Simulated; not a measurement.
# Angle-resolved view of the (210) face of CsCl-type YCu (slab Y6Cu5), part 2 of 2

How far below the vacuum do the levels of the (210) face of CsCl-type YCu (slab Y6Cu5) lie, and where along the normal do they sit?

DFT, LDA, plane-wave PAW, default files, scalar-relativistic.

So far: The structure; Layer-resolved bands, DOS and potential.

## Step 2: Layer-resolved bands, DOS and potential (continued)

Simulated valence spectra by photon energy, shown to 13 eV, since a deeper line would dwarf them at some energies; the 100 % can be that line's tail at the edge; this run's widths, added to any smearing of the DOS itself: Gaussian 0.6 eV, Lorentzian 0.1 eV plus 0.03 an eV of depth. The intensity by binding energy, zero at the Fermi level; values in % of the maximum within 13 eV:

| binding energy (eV) | 21.2 eV | 40.8 eV | 400 eV | 1486.7 eV | 9251.7 eV |
| --- | --- | --- | --- | --- | --- |
| -1 | 1.34 | 0.449 | 0.281 | 0.417 | 1.61 |
| 0 | 44.4 | 7.96 | 2.67 | 5.51 | 23.9 |
| 1 | 66.8 | 12.5 | 4.71 | 9.44 | 52.9 |
| 2 | 26.3 | 9.58 | 7.21 | 9.37 | 39.0 |
| 3 | 79.9 | 81.6 | 82.1 | 82.4 | 88.9 |
| 4 | 46.3 | 28.5 | 25.6 | 28.7 | 78.3 |
| 5 | 5.17 | 2.64 | 2.11 | 3.74 | 41.2 |
| 6 | 1.18 | 0.843 | 0.671 | 1.35 | 16.9 |
| 7 | 0.475 | 0.418 | 0.314 | 0.499 | 2.88 |
| 8 | 0.286 | 0.304 | 0.200 | 0.368 | 2.05 |
| 9 | 0.195 | 0.258 | 0.146 | 0.325 | 1.98 |
| 10 | 0.142 | 0.243 | 0.116 | 0.318 | 2.10 |
| 11 | 0.108 | 0.246 | 0.100 | 0.333 | 2.35 |
| 12 | - | 0.264 | 0.0927 | 0.368 | 2.72 |

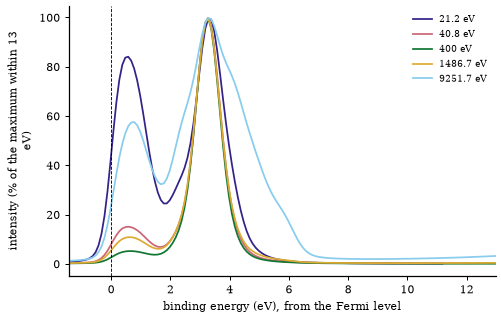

Intensity against binding energy.

Maxima picked by a test of local sharpness, so broad peaks and shoulders can be missing; peaks within 0.45 eV of a curve's cut are left out. Valence peaks, by row:

| photon energy (eV) | binding energy (eV) | height (% of the maximum within 13 eV) | main shell | its share (%) |
| --- | --- | --- | --- | --- |
| 21.2 | 3.3 | 100 | Cu 3d | 57.76 |
| 21.2 | 0.55 | 84.24 | Y 4d | 97.72 |
| 40.8 | 22.85 | 100.7 | Y 4p | 99.64 |
| 40.8 | 3.25 | 100 | Cu 3d | 93.44 |
| 40.8 | 0.55 | 15.1 | Y 4d | 84.57 |
| 400 | 22.85 | 19.91 | Y 4p | 99.14 |
| 400 | 3.25 | 100 | Cu 3d | 98.29 |
| 400 | 0.65 | 5.219 | Y 4d | 55.73 |
| 1487 | 22.85 | 149.7 | Y 4p | 99.74 |
| 1487 | 3.25 | 100 | Cu 3d | 94.65 |
| 1487 | 0.6 | 10.88 | Y 4d | 63.72 |
| 9252 | 22.8 | 1235 | Y 4p | 99.69 |
| 9252 | 3.3 | 100 | Cu 3d | 52.74 |
| 9252 | 0.75 | 57.69 | Y 5s | 64.28 |

From the Fermi level. Table of planar mean, electrostatic potential by z:

| z (Å) | planar mean, electrostatic potential (eV) |
| --- | --- |
| 0 | 3.28 |
| 2 | 3.28 |
| 4 | 3.25 |
| 6 | 1.83 |
| 8 | -8.23 |
| 10 | -5.79 |
| 12 | -6.22 |
| 14 | -7.35 |
| 16 | 2.40 |
| 18 | 3.26 |
| 20 | 3.28 |

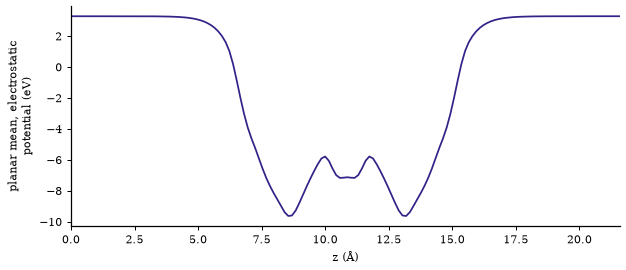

Planar mean, electrostatic potential, plotted against z.

The intensity has structure finer than the step of the table below, so its rows give means over 2 eV, whole bins alone (the curve runs from -25.3 to 1.43 eV). Peaks (eV: height): Y L-beta2 -0.7: 99.9; Cu L-alpha -3.3: 99.8.

Shapes are the site's partial DOS without matrix elements, which overweights lines from ligand s bands. Intensity against emission energy less the core level's binding energy, zero at the Fermi level; means over each step; values in % of the unpolarised maximum:

| emission energy less the core level's binding energy (eV) | Y L-beta2 | Cu L-alpha |
| --- | --- | --- |
| -24 | 1.38 | 0.0787 |
| -22 | 1.71 | 0.104 |
| -20 | 0.702 | 0.0699 |
| -18 | 0.586 | 0.0838 |
| -16 | 0.676 | 0.111 |
| -14 | 0.884 | 0.155 |
| -12 | 1.27 | 0.235 |
| -10 | 2.03 | 0.400 |
| -8 | 3.92 | 0.834 |
| -6 | 11.9 | 2.93 |
| -4 | 50.1 | 48.4 |
| -2 | 71.9 | 26.3 |
| 0 | 69.9 | 2.79 |

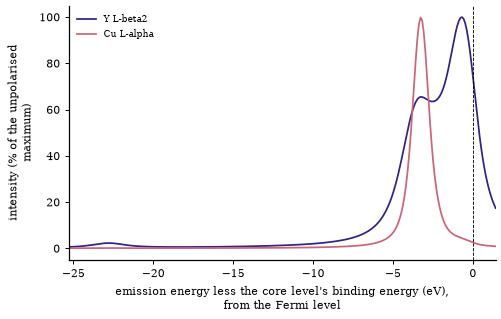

Intensity against emission energy less the core level's binding energy.

Window up to 1.9 eV. Shell moments, by row:

| element | shell | occupied states an atom | centre of occupied part (eV) | rms width of occupied part (eV) | centre up to the window's top (eV) | rms width up to the window's top (eV) |
| --- | --- | --- | --- | --- | --- | --- |
| Y | 5s | 0.888 | -3.02 | 3.226 | -2.202 | 3.31 |
| Y | 4p | 5.908 | -22.82 | 0.3175 | -22.82 | 0.3175 |
| Y | 5p* | 0.1663 | -1.896 | 1.609 | -0.1565 | 1.819 |
| Y | 4d | 2.231 | -2.12 | 2.932 | -0.2949 | 2.45 |
| Cu | 4s | 0.9896 | -4.119 | 3.841 | -3.594 | 3.96 |
| Cu | 4p* | 0.1067 | -1.125 | 1.403 | 0.3552 | 1.365 |
| Cu | 3d | 9.677 | -3.23 | 0.8598 | -3.153 | 1.015 |

The spectra weight each projected shell by its atomic cross section (Dirac–Hartree–Slater) and angular factor, for linear light with the analyser at 10° from the polarisation. Broadening, on top of any smearing of the DOS itself: a Gaussian of 0.6 eV and a Lorentzian of 0.1 eV plus 0.03 times the binding energy (full widths), Fermi edge at 77 K. Each atom is damped by exp[−depth/(λ cos θ)], θ = 0° from the normal, λ from the universal curve. Curves are cut 10 eV under the photon energy, above any shell that the free atom's threshold puts out of reach, or at the lower edge of the window: 11.2 eV at 21.2 eV, 25.3 eV at 40.8 eV, 25.3 eV at 400 eV, 25.3 eV at 1486.7 eV and 25.3 eV at 9251.7 eV. A star in tables and legends marks shells that hold the states left over by the projection (1.0 % of the filled ones), a stand-in for orbitals that the files don't project on. Dipole terms alone, which is rough above 3 keV; no background, satellites or final-state effects.

How the area divides among the shells (%):

| shell | 21.2 eV | 40.8 eV | 400 eV | 1486.7 eV | 9251.7 eV |
| --- | --- | --- | --- | --- | --- |
| Y 5s | 0.4 | 0.4 | 0.4 | 1.1 | 4.8 |
| Y 4p | 0.0 | 56.6 | 22.8 | 66.6 | 87.0 |
| Y 4d | 73.7 | 9.4 | 4.5 | 4.1 | 0.7 |
| Cu 4s | 0.3 | 0.3 | 0.5 | 1.5 | 5.0 |
| Cu 3d | 25.3 | 33.3 | 71.7 | 26.6 | 2.4 |

Regions along c: top from 12.4 to 18.5 Å, middle from 9.4 to 12.4 Å. The top region's edge passes close to a layer, so the weights are only a guide.

The largest force component on a free atom is 0.033 eV/Å, a little over the usual target of 0.03 eV/Å. At the Fermi level the DOS is 6.66 states/eV a cell, and on the broadened curves Y 4d holds 71 % of the total there.

## Step 3: Outcome

```json
{
  "work function": "3.28 eV",
  "Cu 3d centre of the filled part above −10 eV, from the plotted curve, middle": "-3.15 eV",
  "Y 4d centre of the filled part above −10 eV, from the plotted curve, middle": "-2.02 eV",
  "Y 4d centre of the filled part above −10 eV, from the plotted curve, layer 1": "-1.51 eV",
  "Y 4d centre of the filled part above −10 eV, from the plotted curve, layer 3": "-1.68 eV"
}
```

The Fermi level of the (210) face of CsCl-type YCu (slab Y6Cu5) lies 3.28 eV below the vacuum. Only the strongest levels a point were stored, too few to count surface states. At 21.2 eV the valence spectrum has its highest listed peaks within 10.8 eV at 0.6 eV (Y 4d) and 3.3 eV (Cu 3d). At 1486.7 eV the valence spectrum has its highest listed peak within 13 eV at 3.2 eV (Cu 3d), and the deeper Y 4p line at 22.9 eV is higher still (without the spin–orbit splitting that a measurement shows). The shell named is the one with most of the intensity, cross sections included, not always the one with most states there. The structure comes from a computed Materials Project entry, not from a measurement. Small or evenly spaced maxima in the DOS and spectra can be ripples of the k-mesh or the slab's few quantum-well levels. The slab's own atoms span 7.3 Å, so bulk bands appear as a few quantum-well levels, and states of the two faces can mix.

The run (SCF, states at listed k-points and DOS, LDA, Y6Cu5, 11 atoms, k-mesh 12×6×1, cutoff 420 eV) took 23 s on 8 threads of Intel Xeon at 2.60GHz (Ice Lake), shared host.

[Logs are printed without paths, hosts, clocks, repeated set-up lines and the standing remarks that a program may print on its own settings, such as how far it seeks lower states.]

[Hosts, paths, dates, database ids (printed as entryN), source tags and the programs' standing remarks are cut or masked in the printed files.]

[Maps of the electrostatic potential energy from the program leave out the sawtooth potential of an applied field or a dipole correction, so their vacuum need not be flat; work functions include it.]
